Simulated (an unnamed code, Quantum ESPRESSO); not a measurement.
# Pm: heat capacity C_V against temperature, fitted and tested on a withheld row

This is not the structure that Pm takes at ambient pressure and room temperature (hexagonal, No. 194); it is a model or a phase of other conditions.

System: Pm, 1 Pm in the cell, space group Fm-3m. Cell as run: a = 3.564, b = 3.564, c = 3.564 Å, angles 60.0, 60.0, 60.0°, 1 atoms.

Method: DFT PBEsol, scalar-relativistic, plane waves, PseudoDojo norm-conserving, 4f in core pseudopotentials (Quantum ESPRESSO 7.5). Settings shared by all rows: cutoff 44 Ry, 12×12×12 k-mesh, Marzari-Vanderbilt occupations, smearing width 0.02 Ry, 4×4×4 q-mesh, acoustic sum rule “crystal”, DOS mesh 15×15×15. The files freeze the 4f shell of Pm into the core, so its moment is left out. λ is 0.81 by Gaussian broadening on the dense mesh and 0.87 by the unnamed code's sums without a broadening; neither is converged in the meshes. These are harmonic frequencies at zero temperature: anharmonic shifts and linewidths and thermal expansion are left out. Spin-orbit coupling is left out, which can matter for the heavy elements here. The 4f electrons are frozen in the core as for a trivalent ion, in files made for PBE, so their moments and any magnetic order are left out. The relaxation ran at 44 Ry, under the 52 Ry recommended for these files; the stress of so short a basis can leave the cell about one per cent too small. The cutoff lies under the value recommended for these files.

Harmonic thermodynamic functions per atom, summed over the density of states scaled to three modes an atom; melting is ignored.

The table, with one value held back:

| temperature (K) | heat capacity C_V (J/mol-atom/K) |
| --- | --- |
| 0 | 0.00 |
| 50 | 17.20 |
| 100 | 22.59 |
| 200 | 24.32 |
| 300 | ? |
| 400 | 24.79 |
| 500 | 24.84 |
| 600 | 24.87 |
| 700 | 24.89 |
| 800 | 24.90 |
| 900 | 24.91 |
| 1000 | 24.92 |

Q: Fit the rows given and predict the heat capacity C_V at temperature = 300 K.

**Law.** At high temperature the harmonic heat capacity approaches 3R as C_V = 3R (1 − Θ²/20T² + b/T⁴), a parabola in 1/T², with Θ the second-moment Debye temperature. Only rows above 0.85 × 3R are used. In symbols, C_V = c0 + c1 w + c2 w², w = 10⁴/T², with heat capacity C_V in J/mol-atom/K.

**Fit.** Least squares on 9 rows gives c0 = 24.9421, c1 = -2.5292 and c2 = 0.17701.

| temperature (K) | w | computed | fit | computed − fit |
| --- | --- | --- | --- | --- |
| 100 | 1 | 22.59 | 22.590 | 0.000 |
| 200 | 0.25 | 24.32 | 24.321 | -0.001 |
| 400 | 0.0625 | 24.79 | 24.785 | 0.005 |
| 500 | 0.04 | 24.84 | 24.841 | -0.001 |
| 600 | 0.027778 | 24.87 | 24.872 | -0.002 |
| 700 | 0.020408 | 24.89 | 24.891 | -0.001 |
| 800 | 0.015625 | 24.90 | 24.903 | -0.003 |
| 900 | 0.012346 | 24.91 | 24.911 | -0.001 |
| 1000 | 0.01 | 24.92 | 24.917 | 0.003 |

The intercept, 24.94, stands against 3R = 24.94 J/(mol K). From the linear term, Θ = √(−20 × 10⁴ c1 / c0) = 142 K.

**Prediction.** At temperature = 300 K, w = 0.11111, so the law predicts 24.663 J/mol-atom/K. The computed value is 24.66 J/mol-atom/K, within one unit of its last digit of the prediction. The row lies between fitted rows, so this is an interpolation. The miss is of the size of the rounding of the printed values.

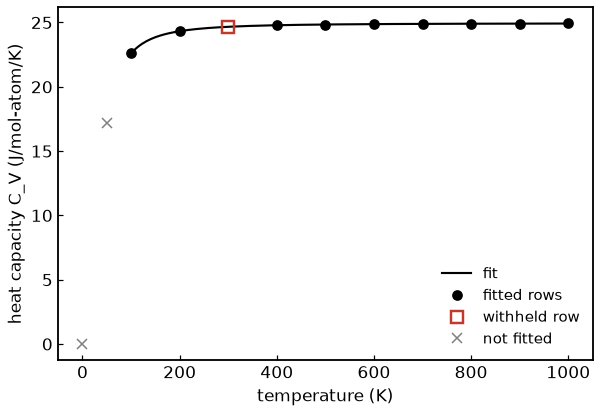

The rows, the fitted law and the withheld row.

Wall times in the study that this comes from, which may hold more runs than are used here (PBEsol, Pm, 1 atom, k-mesh 12×12×12, cutoff 44 Ry, q-mesh 4×4×4), on shared hosts:

| program | run | hardware | wall time |
| --- | --- | --- | --- |
| Quantum ESPRESSO's ph.x | phonons by linear response | 2 MPI ranks of Arm Neoverse V1 | 33 min |
| Quantum ESPRESSO's matdyn.x | phonon density of states, Eliashberg function | 1 thread of Arm Neoverse V1 | 2.9 s |

Each time is that of one step. Some steps read the files of earlier runs, which need not all be listed here.

[Hosts, paths, dates, database ids (printed as entryN), source tags and the programs' standing remarks are cut or masked in the printed files.]
